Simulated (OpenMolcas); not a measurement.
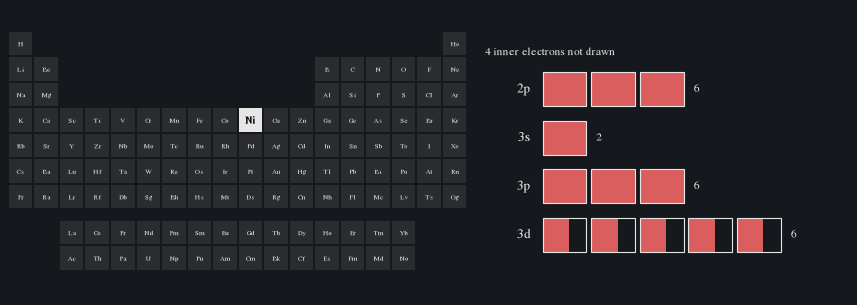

Left, the place of nickel in the periodic table; right, the outer shells of the leading configuration of the lowest level: a box for each of the 2l + 1 orbitals, shaded by the share of the shell that is filled, with the electron count at the right.

Run report: Ni⁴⁺, multiconfigurational calculation (part 1 of 2)

System: Ni⁴⁺, among 6 point charges of −2 e at 1.81 Å, trigonal prism (D3h), axial distortion 1.07, whose field is part of the energies.
Method: state-averaged CASSCF, active space 6 electrons in the shell 3d, basis ANO-RCC-VDZP, DKH2 scalar Hamiltonian, spin-orbit coupling by RASSI with atomic mean-field integrals (OpenMolcas).

**Input**
```
&GATEWAY
Coord
1

Ni 0.0 0.0 0.0
Basis=ANO-RCC-VDZP
Group=NoSym
NoMove
AngMom=0.0 0.0 0.0
AMFI
XField
6 Angstrom 0
1.436681 0.000000 1.100931 -2.000000
-0.718340 1.244202 1.100931 -2.000000
-0.718340 -1.244202 1.100931 -2.000000
1.436681 0.000000 -1.100931 -2.000000
-0.718340 1.244202 -1.100931 -2.000000
-0.718340 -1.244202 -1.100931 -2.000000
&SEWARD
&RASSCF
FileOrb=start.orb
Symmetry=1
Spin=5
nActEl=6 0 0
Inactive=9
Ras2=5
CIRoot=5 5 1
SDav=5
CIMx=300
Iter=120 100
PrWF=0.3
OrbListing=Nothing
MaxOrb=0
>>> COPY $Project.JobIph JOB001
&RASSCF
FileOrb=start.orb
Symmetry=1
Spin=3
nActEl=6 0 0
Inactive=9
Ras2=5
CIRoot=45 45 1
SDav=45
CIMx=300
Iter=120 100
PrWF=0.3
OrbListing=Nothing
MaxOrb=0
>>> COPY $Project.JobIph JOB002
&RASSCF
FileOrb=start.orb
Symmetry=1
Spin=1
nActEl=6 0 0
Inactive=9
Ras2=5
CIRoot=50 50 1
SDav=50
CIMx=300
Iter=120 100
PrWF=0.3
OrbListing=Nothing
MaxOrb=0
>>> COPY $Project.JobIph JOB003
&RASSI
NrOfJobIphs=3 5 45 50
1 2 3 4 5
1 2 3 4 5 6 7 8 9 10 11 12 13 14 15 16 17 18 19 20 21 22 23 24 25 26 27
28 29 30 31 32 33 34 35 36 37 38 39 40 41 42 43 44 45
1 2 3 4 5 6 7 8 9 10 11 12 13 14 15 16 17 18 19 20 21 22 23 24 25 26 27
28 29 30 31 32 33 34 35 36 37 38 39 40 41 42 43 44 45 46 47 48 49 50
IphNames
JOB001
JOB002
JOB003
EJob
SpinOrbit
DIPRint=1.0
SOCoupling=1000.0
Subsets=2
Property=9
'ANGMOM' 1 'ANGMOM' 2 'ANGMOM' 3 'MLTPL  1' 1 'MLTPL  1' 2 'MLTPL  1' 3
'AMFI' 1 'AMFI' 2 'AMFI' 3
SOProperty=3
'ANGMOM' 1 'ANGMOM' 2 'ANGMOM' 3
```

The file start.orb holds starting orbitals from an earlier step. A driver script formed the levels outside the program, from RASSI's spin-orbit matrix and the active-space energies, averaged over the components of each term or state.

Hardware: 1 thread of Arm Neoverse V2, 24 GiB of memory available, shared host.

Run as:
```bash
OMP_NUM_THREADS=1 MOLCAS_MEM=1689 MOLCAS_PROJECT=a pymolcas a.inp > a.log  # once for each step of the input, in one work folder
```

**Log (extracts)**
```
--- SEWARD ---
Basis set label: NI.ANO-RCC...5S4P2D1F.

      Electronic valence basis set:
      ------------------
      Associated Effective Charge  28.000000 au
      Associated Actual Charge     28.000000 au
      Nuclear Model: Point charge

      Shell  nPrim  nBasis  Cartesian Spherical Contaminant
         s      21       5        X
         p      15       4        X
         d      10       2                 X
         f       6       1                 X
                  Relativistic Douglas-Kroll-Hess integrals:
                    - DKH order of Hamiltonian: 2
                    - DKH order of Properties : 0
                  Atomic mean-field integrals
--- RASSCF ---
Wave function specifications:
      -----------------------------

      Number of closed shell electrons          18
      Number of electrons in active shells       6
      Max number of holes in RAS1 space          0
      Max nr of electrons in RAS3 space          0
      Number of inactive orbitals                9
      Number of active orbitals                  5
      Number of secondary orbitals              20
      Spin quantum number                      2.0
      State symmetry                             1
Orbital specifications:
      -----------------------

      Symmetry species                           1
                                                 a
      Frozen orbitals                            0
      Inactive orbitals                          9
      Active orbitals                            5
      RAS1 orbitals                              0
      RAS2 orbitals                              5
      RAS3 orbitals                              0
      Secondary orbitals                        20
      Deleted orbitals                           0
      Number of basis functions                 34
      Number of CSFs                             5
      Number of root(s) required                 5
      Iter CI   SX   CI       RASSCF       Energy    max ROT     max BLB   max BLB  Level Ln srch  Step   QN
          iter iter root      energy       change     param      element    value   shift minimum  type update
 Nr of preliminary CI iterations:   1
      Total energies have been shifted. Add                -1000.00 au
        1   1    7    0  -528.15670906    0.00E+00  -2.09E-01*  11  24 1  8.63E-01*  0.00   0.00    SX    NO
        2   1    8    0  -528.99076703   -8.34E-01* -3.86E-02    7  20 1  4.09E-01*  0.09   0.00    SX    NO
        3   1    8    0  -529.02887815   -3.81E-02*  3.17E-02    9  22 1 -9.34E-02*  0.00   0.00    SX    NO
        4   1    8    0  -529.03552608   -6.65E-03* -1.74E-02    7  20 1  7.25E-02*  0.02   0.00    SX    NO
        5   1    7    0  -529.03767470   -2.15E-03* -6.46E-03    9  22 1 -4.07E-02*  0.00   0.63    QN   YES
        6   1    5    0  -529.03888527   -1.21E-03* -2.43E-04    9  22 1 -9.94E-04*  0.00   1.03    QN   YES
        7   1    4    0  -529.03888654   -1.27E-06* -1.55E-05    7  20 1  4.45E-05   0.00   1.00    QN   YES
        8   1    4    0  -529.03888654   -1.04E-09  -8.66E-06    7  20 1  5.82E-06   0.00   1.02    QN   YES
      Convergence after  8 iterations
        9   1    4    0  -529.03888654   -5.55E-11  -8.66E-06    7  20 1 -2.99E-06   0.00   1.02    QN   YES
      Natural orbitals and occupation numbers for root  1
      sym 1:   2.000000   1.000000   1.000000   1.000000   1.000000
      Natural orbitals and occupation numbers for root  2
      sym 1:   2.000000   1.000000   1.000000   1.000000   1.000000
      Natural orbitals and occupation numbers for root  3
      sym 1:   1.000000   1.000000   2.000000   1.000000   1.000000
::    RASSCF root number  1 Total energy:  -1529.04515435
::    RASSCF root number  2 Total energy:  -1529.04515435
::    RASSCF root number  3 Total energy:  -1529.04133253
::    RASSCF root number  4 Total energy:  -1529.03139576
::    RASSCF root number  5 Total energy:  -1529.03139572
--- RASSCF ---
Wave function specifications:
      -----------------------------

      Number of closed shell electrons          18
      Number of electrons in active shells       6
      Max number of holes in RAS1 space          0
      Max nr of electrons in RAS3 space          0
      Number of inactive orbitals                9
      Number of active orbitals                  5
      Number of secondary orbitals              20
      Spin quantum number                      1.0
      State symmetry                             1
Orbital specifications:
      -----------------------

      Symmetry species                           1
                                                 a
      Frozen orbitals                            0
      Inactive orbitals                          9
      Active orbitals                            5
      RAS1 orbitals                              0
      RAS2 orbitals                              5
      RAS3 orbitals                              0
      Secondary orbitals                        20
      Deleted orbitals                           0
      Number of basis functions                 34
      Number of CSFs                            45
      Number of root(s) required                45
      Iter CI   SX   CI       RASSCF       Energy    max ROT     max BLB   max BLB  Level Ln srch  Step   QN
          iter iter root      energy       change     param      element    value   shift minimum  type update
 Nr of preliminary CI iterations:   1
      Total energies have been shifted. Add                -1000.00 au
        1   1    7    0  -528.83570370    0.00E+00   8.88E-03   11  24 1 -2.40E-02*  0.00   0.00    SX    NO
        2   1    7    0  -528.83634290   -6.39E-04* -3.63E-03    9  22 1 -1.94E-02*  0.00   0.00    SX    NO
        3   1    7    0  -528.83646558   -1.23E-04*  2.43E-03    9  22 1  9.41E-03*  0.00   0.00    SX    NO
        4   1    6    0  -528.83650873   -4.31E-05* -1.45E-03    9  22 1 -6.03E-03*  0.00   0.00    SX    NO
        5   1    6    0  -528.83652478   -1.61E-05*  5.50E-04    9  22 1  3.63E-03*  0.00   0.62    QN   YES
        6   1    3    0  -528.83653422   -9.43E-06* -1.23E-06    9  22 1  5.50E-06   0.00   1.00    QN   YES
        7   1    2    0  -528.83653422   -3.77E-11   2.44E-07    9  22 1 -2.27E-07   0.00   1.00    QN   YES
      Convergence after  7 iterations
        8   1    2    0  -528.83653422    3.41E-12   2.44E-07   12  16 1 -5.95E-08   0.00   1.00    QN   YES
      Natural orbitals and occupation numbers for root  1
      sym 1:   1.360956   0.744259   1.789571   0.744261   1.360953
      Natural orbitals and occupation numbers for root  2
      sym 1:   1.360903   0.744248   1.789696   0.744249   1.360905
      Natural orbitals and occupation numbers for root  3
      sym 1:   1.218805   1.001152   1.562438   0.998852   1.218752
::    RASSCF root number  1 Total energy:  -1528.91406701
::    RASSCF root number  2 Total energy:  -1528.91405722
::    RASSCF root number  3 Total energy:  -1528.91064639
::    RASSCF root number  4 Total energy:  -1528.91064639
::    RASSCF root number  5 Total energy:  -1528.90948638
::    RASSCF root number  6 Total energy:  -1528.90948638
::    RASSCF root number  7 Total energy:  -1528.90907888
::    RASSCF root number  8 Total energy:  -1528.90907887
::    RASSCF root number  9 Total energy:  -1528.90699974
::    RASSCF root number 10 Total energy:  -1528.90025747
::    RASSCF root number 11 Total energy:  -1528.90025747
::    RASSCF root number 12 Total energy:  -1528.89357092
::    RASSCF root number 13 Total energy:  -1528.89352051
::    RASSCF root number 14 Total energy:  -1528.89352050
::    RASSCF root number 15 Total energy:  -1528.89013025
::    RASSCF root number 16 Total energy:  -1528.89013025
::    RASSCF root number 17 Total energy:  -1528.88530528
::    RASSCF root number 18 Total energy:  -1528.88526533
::    RASSCF root number 19 Total energy:  -1528.88283187
::    RASSCF root number 20 Total energy:  -1528.88283187
::    RASSCF root number 21 Total energy:  -1528.87975082
::    RASSCF root number 22 Total energy:  -1528.87616278
::    RASSCF root number 23 Total energy:  -1528.87616278
::    RASSCF root number 24 Total energy:  -1528.87588655
::    RASSCF root number 25 Total energy:  -1528.87245934
::    RASSCF root number 26 Total energy:  -1528.87245932
::    RASSCF root number 27 Total energy:  -1528.86975381
::    RASSCF root number 28 Total energy:  -1528.86975380
::    RASSCF root number 29 Total energy:  -1528.86705663
::    RASSCF root number 30 Total energy:  -1528.86701446
--- RASSCF ---
Wave function specifications:
      -----------------------------

      Number of closed shell electrons          18
      Number of electrons in active shells       6
      Max number of holes in RAS1 space          0
      Max nr of electrons in RAS3 space          0
      Number of inactive orbitals                9
      Number of active orbitals                  5
      Number of secondary orbitals              20
      Spin quantum number                      0.0
      State symmetry                             1
Orbital specifications:
      -----------------------

      Symmetry species                           1
                                                 a
      Frozen orbitals                            0
      Inactive orbitals                          9
      Active orbitals                            5
      RAS1 orbitals                              0
      RAS2 orbitals                              5
      RAS3 orbitals                              0
      Secondary orbitals                        20
      Deleted orbitals                           0
      Number of basis functions                 34
      Number of CSFs                            50
      Number of root(s) required                50
      Iter CI   SX   CI       RASSCF       Energy    max ROT     max BLB   max BLB  Level Ln srch  Step   QN
          iter iter root      energy       change     param      element    value   shift minimum  type update
 Nr of preliminary CI iterations:   1
      Total energies have been shifted. Add                -1000.00 au
        1   1    7    0  -528.73577346    0.00E+00  -3.75E-03   12  25 1 -9.60E-03*  0.00   0.00    SX    NO
        2   1    7    0  -528.73593322   -1.60E-04* -1.57E-03    9  22 1 -9.72E-03*  0.00   0.00    SX    NO
        3   1    6    0  -528.73596388   -3.07E-05* -1.05E-03    9  22 1  4.73E-03*  0.00   0.00    SX    NO
        4   1    6    0  -528.73597476   -1.09E-05* -6.28E-04    9  22 1 -3.04E-03*  0.00   0.00    SX    NO
        5   1    6    0  -528.73597882   -4.06E-06* -2.39E-04    9  22 1  1.83E-03*  0.00   0.62    QN   YES
        6   1    3    0  -528.73598122   -2.40E-06*  3.55E-07   12  25 1 -1.28E-06   0.00   1.00    QN   YES
        7   1    2    0  -528.73598122   -1.36E-12  -3.37E-08    9  22 1 -1.74E-07   0.00   0.56    QN   YES
      Convergence after  7 iterations
        8   1    2    0  -528.73598122   -1.36E-12  -3.37E-08    8  21 1 -1.58E-08   0.00   0.56    QN   YES
      Natural orbitals and occupation numbers for root  1
      sym 1:   0.650197   1.505346   1.688914   0.650198   1.505346
      Natural orbitals and occupation numbers for root  2
      sym 1:   0.928718   1.862913   1.094793   0.656221   1.457355
      Natural orbitals and occupation numbers for root  3
      sym 1:   1.457029   0.656219   1.863067   0.928720   1.094965
::    RASSCF root number  1 Total energy:  -1528.85139339
::    RASSCF root number  2 Total energy:  -1528.84922284
::    RASSCF root number  3 Total energy:  -1528.84922283
::    RASSCF root number  4 Total energy:  -1528.84497178
::    RASSCF root number  5 Total energy:  -1528.84495863
::    RASSCF root number  6 Total energy:  -1528.84453767
::    RASSCF root number  7 Total energy:  -1528.84453767
::    RASSCF root number  8 Total energy:  -1528.84271730
::    RASSCF root number  9 Total energy:  -1528.84271728
::    RASSCF root number 10 Total energy:  -1528.84050815
::    RASSCF root number 11 Total energy:  -1528.84050814
::    RASSCF root number 12 Total energy:  -1528.83422309
::    RASSCF root number 13 Total energy:  -1528.83422309
::    RASSCF root number 14 Total energy:  -1528.83310754
::    RASSCF root number 15 Total energy:  -1528.83310754
::    RASSCF root number 16 Total energy:  -1528.83187764
::    RASSCF root number 17 Total energy:  -1528.83185726
::    RASSCF root number 18 Total energy:  -1528.82582139
::    RASSCF root number 19 Total energy:  -1528.82582139
::    RASSCF root number 20 Total energy:  -1528.82452250
::    RASSCF root number 21 Total energy:  -1528.82192823
::    RASSCF root number 22 Total energy:  -1528.82192823
::    RASSCF root number 23 Total energy:  -1528.79588135
::    RASSCF root number 24 Total energy:  -1528.78609238
::    RASSCF root number 25 Total energy:  -1528.77768350
::    RASSCF root number 26 Total energy:  -1528.77768349
::    RASSCF root number 27 Total energy:  -1528.77538012
::    RASSCF root number 28 Total energy:  -1528.77538012
::    RASSCF root number 29 Total energy:  -1528.74377203
::    RASSCF root number 30 Total energy:  -1528.74209107
```

(Continued in part 2.) Outcome of the run: converged.

Time and hardware: the OpenMolcas run behind this needed 20 s on one thread of Arm Neoverse V2. The machine was shared with other jobs, which can slow a run.
